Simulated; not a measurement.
## Geometry relaxation of C2H5OSi (charge +1)

- system: C2H5OSi, charge +1
- method: RKS PBE0-D4/def2-TZVP

Figures and captions count atoms from 1; the log counts them from 0 in places.

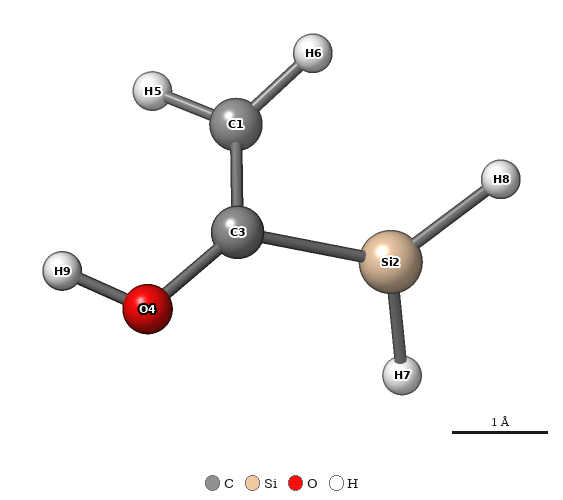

**Figure 1.** The input geometry (ball-and-stick view, seen at a tilt; atoms are numbered from 1 in the order of the input). Bond lengths as drawn: C–C 1.40 Å, C–H 1.11 Å, C–O 1.30 Å, C–Si 1.83 Å, H–O 0.99 Å and H–Si 1.49 Å.

### Input file
```yaml
crystal:
  periodic: [false, false, false]
  atoms:
    - {symbol: C, position_ang: [0.147672, 0.973965, 0.085626]}
    - {symbol: Si, position_ang: [0.939392, -1.000128, -0.387505]}
    - {symbol: C, position_ang: [-0.491880, -0.216194, 0.435809]}
    - {symbol: O, position_ang: [-1.750066, -0.541755, 0.469983]}
    - {symbol: H, position_ang: [-0.359747, 1.860161, -0.344019]}
    - {symbol: H, position_ang: [1.165402, 1.169743, 0.479009]}
    - {symbol: H, position_ang: [0.689124, -1.771465, -1.637250]}
    - {symbol: H, position_ang: [2.276350, -0.938057, 0.257089]}
    - {symbol: H, position_ang: [-2.346120, 0.245736, 0.513512]}
basis:
  gaussian: {orbitals: def2-TZVP}
total_charge: 1
hamiltonian: {xc: pbe0, dispersion: d4}
relax: {f_tol: 0.005, max_steps: 200}
```

Run as:
```bash
dft run in.yaml --threads 2 --pin off --events-out ev --progress --plain --max-ram 4352MiB
```

### What the program printed
```
Functional definition: PBE0
  name "PBE0"
  cite "Adamo & Barone, J. Chem. Phys. 110, 6158 (1999) doi:10.1063/1.478522"
  cite "Perdew, Burke & Ernzerhof, Phys. Rev. Lett. 77, 3865 (1996) doi:10.1103/PhysRevLett.77.3865"
  parent pbe
  parameter a = 0.25
  parameter kappa = 0.804
  parameter beta = 0.06672455060314922
  exchange = (1 - a)*pbe_x(kappa = kappa, mu = beta*pi^2/3) + a*exact_x
  correlation = pbe_c(beta = beta)
999 factors; their error is unknown
mean field evaluation 1: about -12051.2363 eV, gradient 7.9e1 eV
mean field evaluation 2: about -12022.7906 eV, gradient 1.3e2 eV
mean field evaluation 4: about -12063.9772 eV, gradient 1.3e1 eV
mean field evaluation 8: about -12064.3500 eV, gradient 1.6e-1 eV
mean field evaluation 16: about -12064.3833 eV, gradient 4.5e-4 eV
mean field -12064.38326990 eV, -443.3579076360 hartree, gradient 2.2e-5 eV, S^2 0.000000; 0 other end points of the search recorded, 0 dependent functions left out
the calculation of the forces begins
reference -12064.38330009 eV, -443.3579087456 hartree; 19, 19 occupied and 141, 141 virtual orbitals, 999 factors
relax step   1: F+E_penalty+E_count = -12064.49727383 eV  Δ(F+E_penalty+E_count) = +0.000e0 eV  max|allowed force component| = 8.038e-1 eV/Å  Δτ_max = 0.0000 Å  (29 SCF iters, accepted)
these checks for a lower state are left out or cut short: starts, cluster_reference, orbital_swaps, neighbouring_geometries, increment
999 factors; their error is unknown
mean field -12064.42240518 eV, -443.3593458310 hartree, gradient 1.6e-5 eV, S^2 0.000000; 0 other end points of the search recorded, 0 dependent functions left out
the calculation of the forces begins
reference -12064.42243519 eV, -443.3593469340 hartree; 19, 19 occupied and 141, 141 virtual orbitals, 999 factors
relax step   2: F+E_penalty+E_count = -12064.53643913 eV  Δ(F+E_penalty+E_count) = -3.917e-2 eV  max|allowed force component| = 2.948e-1 eV/Å  Δτ_max = 0.0384 Å  (33 SCF iters, accepted)
these checks for a lower state are left out or cut short: starts, cluster_reference, orbital_swaps, neighbouring_geometries, increment
999 factors; their error is unknown
mean field evaluation 32: about -12064.4277 eV, gradient 1.5e-5 eV
mean field -12064.42772652 eV, -443.3595413868 hartree, gradient 1.5e-5 eV, S^2 0.000000; 0 other end points of the search recorded, 0 dependent functions left out
the calculation of the forces begins
reference -12064.42775646 eV, -443.3595424869 hartree; 19, 19 occupied and 141, 141 virtual orbitals, 999 factors
relax step   3: F+E_penalty+E_count = -12064.54183150 eV  Δ(F+E_penalty+E_count) = -5.392e-3 eV  max|allowed force component| = 6.051e-2 eV/Å  Δτ_max = 0.0200 Å  (33 SCF iters, accepted)
these checks for a lower state are left out or cut short: starts, cluster_reference, orbital_swaps, neighbouring_geometries, increment
999 factors; their error is unknown
mean field -12064.42822404 eV, -443.3595596704 hartree, gradient 1.5e-5 eV, S^2 0.000000; 0 other end points of the search recorded, 0 dependent functions left out
the calculation of the forces begins
reference -12064.42825397 eV, -443.3595607701 hartree; 19, 19 occupied and 141, 141 virtual orbitals, 999 factors
relax step   4: F+E_penalty+E_count = -12064.54233140 eV  Δ(F+E_penalty+E_count) = -4.999e-4 eV  max|allowed force component| = 4.010e-2 eV/Å  Δτ_max = 0.0151 Å  (33 SCF iters, accepted)
these checks for a lower state are left out or cut short: starts, cluster_reference, orbital_swaps, neighbouring_geometries, increment
999 factors; their error is unknown
mean field -12064.42835170 eV, -443.3595643617 hartree, gradient 1.5e-5 eV, S^2 0.000000; 0 other end points of the search recorded, 0 dependent functions left out
the calculation of the forces begins
reference -12064.42838162 eV, -443.3595654613 hartree; 19, 19 occupied and 141, 141 virtual orbitals, 999 factors
relax step   5: F+E_penalty+E_count = -12064.54247946 eV  Δ(F+E_penalty+E_count) = -1.481e-4 eV  max|allowed force component| = 2.791e-2 eV/Å  Δτ_max = 0.0051 Å  (33 SCF iters, accepted)
these checks for a lower state are left out or cut short: starts, cluster_reference, orbital_swaps, neighbouring_geometries, increment
999 factors; their error is unknown
mean field -12064.42847509 eV, -443.3595688963 hartree, gradient 1.5e-5 eV, S^2 0.000000; 0 other end points of the search recorded, 0 dependent functions left out
the calculation of the forces begins
reference -12064.42850501 eV, -443.3595699957 hartree; 19, 19 occupied and 141, 141 virtual orbitals, 999 factors
relax step   6: F+E_penalty+E_count = -12064.54268921 eV  Δ(F+E_penalty+E_count) = -2.098e-4 eV  max|allowed force component| = 2.729e-2 eV/Å  Δτ_max = 0.0103 Å  (33 SCF iters, accepted)
these checks for a lower state are left out or cut short: starts, cluster_reference, orbital_swaps, neighbouring_geometries, increment
999 factors; their error is unknown
mean field -12064.42843818 eV, -443.3595675397 hartree, gradient 1.5e-5 eV, S^2 0.000000; 0 other end points of the search recorded, 0 dependent functions left out
the calculation of the forces begins
reference -12064.42846810 eV, -443.3595686392 hartree; 19, 19 occupied and 141, 141 virtual orbitals, 999 factors
relax step   7: F+E_penalty+E_count = -12064.54274027 eV  Δ(F+E_penalty+E_count) = -5.106e-5 eV  max|allowed force component| = 2.734e-2 eV/Å  Δτ_max = 0.0072 Å  (33 SCF iters, accepted)
these checks for a lower state are left out or cut short: starts, cluster_reference, orbital_swaps, neighbouring_geometries, increment
999 factors; their error is unknown
mean field evaluation 64: about -12064.4283 eV, gradient 4.0e-1 eV
mean field -12064.42847966 eV, -443.3595690640 hartree, gradient 1.5e-5 eV, S^2 0.000000; 0 other end points of the search recorded, 0 dependent functions left out
the calculation of the forces begins
reference -12064.42850957 eV, -443.3595701634 hartree; 19, 19 occupied and 141, 141 virtual orbitals, 999 factors
relax step   8: F+E_penalty+E_count = -12064.54287047 eV  Δ(F+E_penalty+E_count) = -1.302e-4 eV  max|allowed force component| = 1.388e-2 eV/Å  Δτ_max = 0.0058 Å  (33 SCF iters, accepted)
these checks for a lower state are left out or cut short: starts, cluster_reference, orbital_swaps, neighbouring_geometries, increment
999 factors; their error is unknown
mean field -12064.42834914 eV, -443.3595642677 hartree, gradient 1.5e-5 eV, S^2 0.000000; 0 other end points of the search recorded, 0 dependent functions left out
the calculation of the forces begins
reference -12064.42837906 eV, -443.3595653673 hartree; 19, 19 occupied and 141, 141 virtual orbitals, 999 factors
relax step   9: F+E_penalty+E_count = -12064.54285400 eV  Δ(F+E_penalty+E_count) = +1.647e-5 eV  max|allowed force component| = 4.416e-2 eV/Å  Δτ_max = 0.0066 Å  (33 SCF iters, rejected (line search))
these checks for a lower state are left out or cut short: starts, cluster_reference, orbital_swaps, neighbouring_geometries, increment
999 factors; their error is unknown
mean field -12064.42846275 eV, -443.3595684428 hartree, gradient 1.5e-5 eV, S^2 0.000000; 0 other end points of the search recorded, 0 dependent functions left out
the calculation of the forces begins
reference -12064.42849267 eV, -443.3595695421 hartree; 19, 19 occupied and 141, 141 virtual orbitals, 999 factors
relax step  10: F+E_penalty+E_count = -12064.54291275 eV  Δ(F+E_penalty+E_count) = -4.228e-5 eV  max|allowed force component| = 6.518e-3 eV/Å  Δτ_max = 0.0033 Å  (33 SCF iters, accepted)
these checks for a lower state are left out or cut short: starts, cluster_reference, orbital_swaps, neighbouring_geometries, increment
999 factors; their error is unknown
mean field -12064.42842229 eV, -443.3595669557 hartree, gradient 1.5e-5 eV, S^2 0.000000; 0 other end points of the search recorded, 0 dependent functions left out
the calculation of the forces begins
reference -12064.42845220 eV, -443.3595680551 hartree; 19, 19 occupied and 141, 141 virtual orbitals, 999 factors
relax step  11: F+E_penalty+E_count = -12064.54292005 eV  Δ(F+E_penalty+E_count) = -7.294e-6 eV  max|allowed force component| = 2.706e-3 eV/Å  Δτ_max = 0.0040 Å  (33 SCF iters, accepted)
999 factors; their error is unknown
mean field evaluation 96: about -12064.4284 eV, gradient 1.5e-5 eV
```

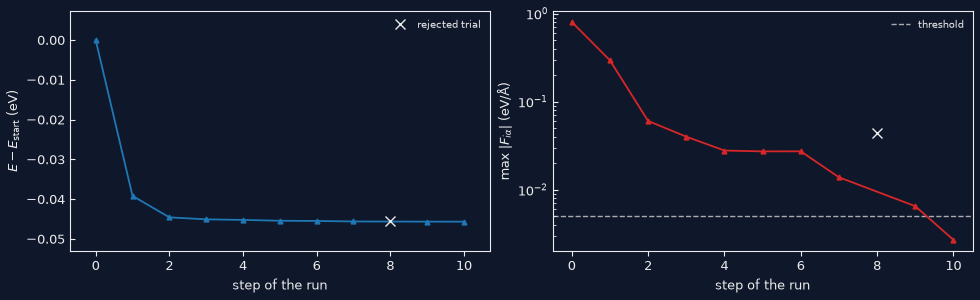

**Figure 2.** Progress of the relaxation, step by step (the first geometry is step 0 here and step 1 in the log).

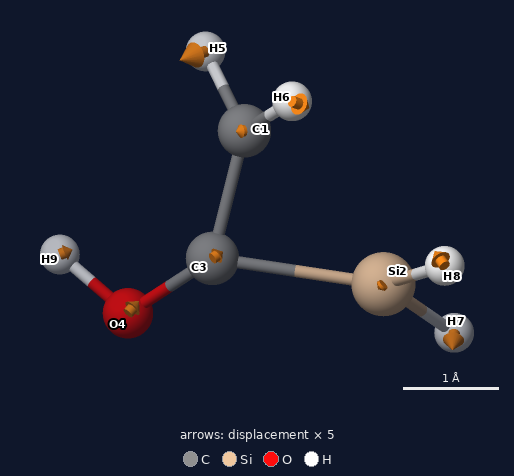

**Figure 3.** The starting structure with the displacements as orange arrows, magnified 5 times (ball-and-stick view, seen at a tilt). The two geometries are laid on each other by the best rigid fit. After 10 geometry steps the energy has fallen by 0.046 eV. The largest force component goes from 0.8 to 0.0027 eV/Å. The line search rejected the trial step at point 8 (counted from 0) and went back. The atom that moves furthest after the best rigid fit is H5 (0.076 Å). Largest moves by element: H 0.076 Å, O 0.037 Å, C 0.029 Å, Si 0.017 Å. Distances before and after: Si2–C3 1.828 → 1.799 Å, C1–C3 1.396 → 1.374 Å, C1–H5 1.108 → 1.089 Å, Si2–H7 1.490 → 1.472 Å. Among the angles that change: C1–C3–Si2 83.9° → 86.2°. (Atoms are counted from 1 in the order of the input.)

```
mean field -12064.42842229 eV, -443.3595669557 hartree, gradient 1.5e-5 eV, S^2 0.000000; 1 other end points of the search recorded, 0 dependent functions left out
the calculation of the forces begins
reference -12064.42845220 eV, -443.3595680551 hartree; 19, 19 occupied and 141, 141 virtual orbitals, 999 factors
Total energy: -12064.54294996 eV, -443.3637757702 hartree
Atom 0 at     0.139548     0.978202     0.104699 Å, force    -0.000236     0.000116     0.000790 eV/Å
Atom 1 at     0.925129    -1.007091    -0.382935 Å, force    -0.002044     0.000270     0.002706 eV/Å
Atom 2 at    -0.479417    -0.209798     0.410309 Å, force     0.002019    -0.001892    -0.001166 eV/Å
Atom 3 at    -1.734282    -0.524596     0.440899 Å, force    -0.000626     0.000886     0.000277 eV/Å
Atom 4 at    -0.375482     1.861136    -0.269637 Å, force     0.000097     0.000011    -0.000606 eV/Å
Atom 5 at     1.167809     1.143563     0.431581 Å, force    -0.000264     0.000194    -0.000144 eV/Å
Atom 6 at     0.699327    -1.803742    -1.600055 Å, force     0.000679     0.000556    -0.000424 eV/Å
Atom 7 at     2.249442    -0.903560     0.239830 Å, force    -0.000177     0.000024    -0.001196 eV/Å
Atom 8 at    -2.321946     0.247892     0.497564 Å, force     0.000552    -0.000164    -0.000237 eV/Å
Dipole moment:     0.235342     0.242715    -0.139805 e Å
```

### Trajectory as extended XYZ (Å, eV, eV/Å), 11 frames, from step=1 to step=11
```
9
Properties=species:S:1:pos:R:3:forces:R:3 step=1 energy=-12064.49727
C     0.1477    0.9740    0.0856   -0.1815  -0.0844   0.0921
Si    0.9394   -1.0001   -0.3875   -0.2094   0.2154   0.1297
C    -0.4919   -0.2162    0.4358    0.2930   0.1899  -0.3711
O    -1.7501   -0.5418    0.4700    0.1533   0.8038  -0.0246
H    -0.3597    1.8602   -0.3440    0.2487  -0.5166   0.2746
H     1.1654    1.1697    0.4790   -0.4719  -0.1772  -0.2086
H     0.6891   -1.7715   -1.6373    0.0705   0.1454   0.2930
H     2.2763   -0.9381    0.2571   -0.3099  -0.0126  -0.1488
H    -2.3461    0.2457    0.5135    0.4072  -0.5636  -0.0364
9
Properties=species:S:1:pos:R:3:forces:R:3 step=2 energy=-12064.53644
C     0.1428    0.9700    0.0895   -0.0928  -0.0790   0.0625
Si    0.9352   -0.9892   -0.3869   -0.1986   0.0893   0.1175
C    -0.4872   -0.2136    0.4301    0.2896   0.0248  -0.2342
O    -1.7401   -0.5326    0.4596   -0.0006   0.2948   0.0217
H    -0.3667    1.8517   -0.3105    0.0927  -0.1517   0.0655
H     1.1644    1.1458    0.4490   -0.1530  -0.0293  -0.0432
H     0.6920   -1.7720   -1.6144    0.0307   0.0382   0.0653
H     2.2585   -0.9249    0.2536   -0.0740   0.0110  -0.0466
H    -2.3288    0.2468    0.5023    0.1060  -0.1981  -0.0084
9
Properties=species:S:1:pos:R:3:forces:R:3 step=3 energy=-12064.54183
C     0.1429    0.9651    0.0901    0.0191   0.0258   0.0233
Si    0.9276   -0.9910   -0.3844    0.0042   0.0102   0.0090
C    -0.4837   -0.2141    0.4218    0.0056  -0.0605  -0.0014
O    -1.7361   -0.5258    0.4563   -0.0052  -0.0046  -0.0045
H    -0.3615    1.8422   -0.3085   -0.0210   0.0268  -0.0007
H     1.1568    1.1392    0.4559    0.0237   0.0036  -0.0273
H     0.6953   -1.7736   -1.6083   -0.0010  -0.0120  -0.0085
H     2.2496   -0.9094    0.2447    0.0088  -0.0049   0.0097
H    -2.3208    0.2493    0.5047   -0.0343   0.0156   0.0004
9
Properties=species:S:1:pos:R:3:forces:R:3 step=4 energy=-12064.54233
C     0.1418    0.9671    0.0927   -0.0140  -0.0128   0.0150
Si    0.9281   -0.9897   -0.3840   -0.0073  -0.0264  -0.0036
C    -0.4842   -0.2145    0.4203    0.0401   0.0130  -0.0133
O    -1.7369   -0.5262    0.4545   -0.0149   0.0045   0.0030
H    -0.3647    1.8467   -0.2992   -0.0040   0.0103   0.0000
H     1.1626    1.1362    0.4422    0.0036   0.0129   0.0008
H     0.6974   -1.7752   -1.6068    0.0056  -0.0051  -0.0057
H     2.2490   -0.9107    0.2488    0.0042   0.0031   0.0025
H    -2.3230    0.2483    0.5037   -0.0132   0.0007   0.0012
9
Properties=species:S:1:pos:R:3:forces:R:3 step=5 energy=-12064.54248
C     0.1414    0.9681    0.0931   -0.0115  -0.0056   0.0177
Si    0.9280   -0.9916   -0.3845   -0.0079  -0.0253  -0.0044
C    -0.4838   -0.2142    0.4185    0.0279   0.0209  -0.0097
O    -1.7370   -0.5255    0.4540   -0.0101   0.0015  -0.0012
H    -0.3666    1.8490   -0.2950    0.0000   0.0009  -0.0013
H     1.1632    1.1375    0.4399   -0.0013   0.0064  -0.0009
H     0.6998   -1.7787   -1.6071    0.0037  -0.0015  -0.0017
H     2.2486   -0.9113    0.2492    0.0007   0.0053   0.0005
H    -2.3236    0.2487    0.5042   -0.0015  -0.0026   0.0011
9
Properties=species:S:1:pos:R:3:forces:R:3 step=6 energy=-12064.54269
C     0.1405    0.9705    0.0963    0.0009   0.0098   0.0063
Si    0.9269   -0.9973   -0.3850   -0.0065  -0.0141  -0.0013
C    -0.4832   -0.2136    0.4144    0.0115   0.0273   0.0008
O    -1.7374   -0.5236    0.4513   -0.0067  -0.0173  -0.0080
H    -0.3695    1.8531   -0.2861    0.0002  -0.0080   0.0014
H     1.1652    1.1390    0.4348   -0.0075  -0.0036  -0.0009
H     0.7049   -1.7872   -1.6073   -0.0019   0.0020   0.0033
H     2.2473   -0.9087    0.2485   -0.0023   0.0028  -0.0018
H    -2.3246    0.2498    0.5053    0.0123   0.0012   0.0001
9
Properties=species:S:1:pos:R:3:forces:R:3 step=7 energy=-12064.54274
C     0.1402    0.9741    0.0993   -0.0083   0.0084   0.0037
Si    0.9265   -1.0006   -0.3816   -0.0057  -0.0208  -0.0255
C    -0.4823   -0.2110    0.4120    0.0107   0.0159   0.0196
O    -1.7364   -0.5240    0.4459   -0.0009  -0.0273  -0.0030
H    -0.3715    1.8567   -0.2801    0.0013   0.0007  -0.0026
H     1.1663    1.1407    0.4333    0.0004  -0.0007   0.0029
H     0.7023   -1.7916   -1.6022   -0.0033  -0.0041  -0.0048
H     2.2505   -0.9096    0.2427    0.0021   0.0111   0.0136
H    -2.3253    0.2473    0.5029    0.0039   0.0168  -0.0038
9
Properties=species:S:1:pos:R:3:forces:R:3 step=8 energy=-12064.54287
C     0.1401    0.9758    0.1014   -0.0012   0.0125   0.0029
Si    0.9255   -1.0039   -0.3828    0.0065  -0.0105  -0.0119
C    -0.4808   -0.2106    0.4108   -0.0001   0.0135   0.0138
O    -1.7352   -0.5242    0.4442   -0.0090  -0.0139  -0.0035
H    -0.3732    1.8590   -0.2753    0.0022  -0.0058   0.0002
H     1.1674    1.1423    0.4321   -0.0058  -0.0043  -0.0015
H     0.7016   -1.7973   -1.6024   -0.0010  -0.0009   0.0003
H     2.2487   -0.9064    0.2431   -0.0002   0.0031   0.0018
H    -2.3240    0.2474    0.5013    0.0086   0.0063  -0.0021
9
Properties=species:S:1:pos:R:3:forces:R:3 step=9 energy=-12064.54285 accepted=F
C     0.1394    0.9783    0.1049    0.0011  -0.0016  -0.0041
Si    0.9259   -1.0078   -0.3832   -0.0422   0.0269   0.0268
C    -0.4802   -0.2092    0.4111    0.0442  -0.0250  -0.0243
O    -1.7349   -0.5242    0.4415   -0.0019  -0.0017   0.0009
H    -0.3751    1.8611   -0.2706    0.0001   0.0002   0.0020
H     1.1677    1.1434    0.4318   -0.0027  -0.0006   0.0005
H     0.7003   -1.8035   -1.6009   -0.0002   0.0001  -0.0002
H     2.2501   -0.9040    0.2397   -0.0001  -0.0003  -0.0009
H    -2.3231    0.2479    0.4980    0.0018   0.0020  -0.0007
9
Properties=species:S:1:pos:R:3:forces:R:3 step=10 energy=-12064.54291
C     0.1398    0.9770    0.1033    0.0008   0.0028   0.0008
Si    0.9250   -1.0057   -0.3829    0.0065  -0.0022  -0.0013
C    -0.4799   -0.2103    0.4111   -0.0038   0.0027   0.0016
O    -1.7346   -0.5246    0.4428   -0.0035  -0.0005  -0.0007
H    -0.3742    1.8597   -0.2730    0.0000  -0.0018   0.0013
H     1.1675    1.1428    0.4320   -0.0019  -0.0004  -0.0009
H     0.7003   -1.8002   -1.6017   -0.0009  -0.0004   0.0011
H     2.2487   -0.9045    0.2416   -0.0005  -0.0002  -0.0014
H    -2.3225    0.2478    0.4991    0.0033   0.0000  -0.0005
9
Properties=species:S:1:pos:R:3:forces:R:3 step=11 energy=-12064.54292
C     0.1395    0.9782    0.1047   -0.0002   0.0001   0.0008
Si    0.9251   -1.0071   -0.3829   -0.0020   0.0003   0.0027
C    -0.4794   -0.2098    0.4103    0.0020  -0.0019  -0.0012
O    -1.7343   -0.5246    0.4409   -0.0006   0.0009   0.0003
H    -0.3755    1.8611   -0.2696    0.0001   0.0000  -0.0006
H     1.1678    1.1436    0.4316   -0.0003   0.0002  -0.0001
H     0.6993   -1.8037   -1.6001    0.0007   0.0006  -0.0004
H     2.2494   -0.9036    0.2398   -0.0002   0.0000  -0.0012
H    -2.3219    0.2479    0.4976    0.0006  -0.0002  -0.0002
```

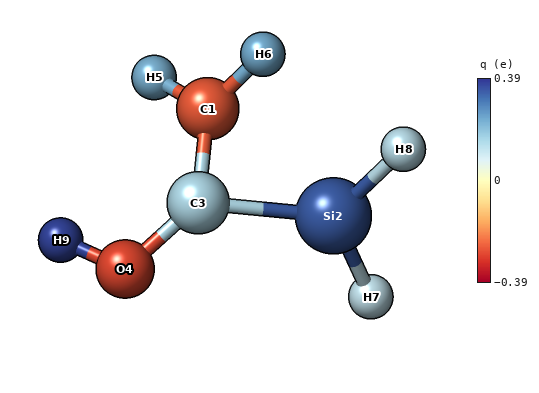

**Figure 4.** Mulliken charges, as the colour of each atom (ball-and-stick view, seen at a tilt; atoms are numbered from 1 in the order of the input). By element: C −0.25 to +0.14, Si +0.34, O −0.28 and H +0.11 to +0.37 e.

### Results in brief

| quantity | value |
| --- | --- |
| outcome | converged |
| total energy | −12064.5429 eV |
| mean-field energy | −12064.4285 eV |
| dispersion energy | −0.1145 eV |
| SCF solution under orbital rotations | stable |
| largest force (length of the vector) at the end | 0.003 eV/Å |
| hardware | 2 threads of Arm Neoverse V1, 23 GiB of memory available, shared host |
| wall time | 38 s (CPU time 73 s) |
| peak memory | 0.32 GiB |
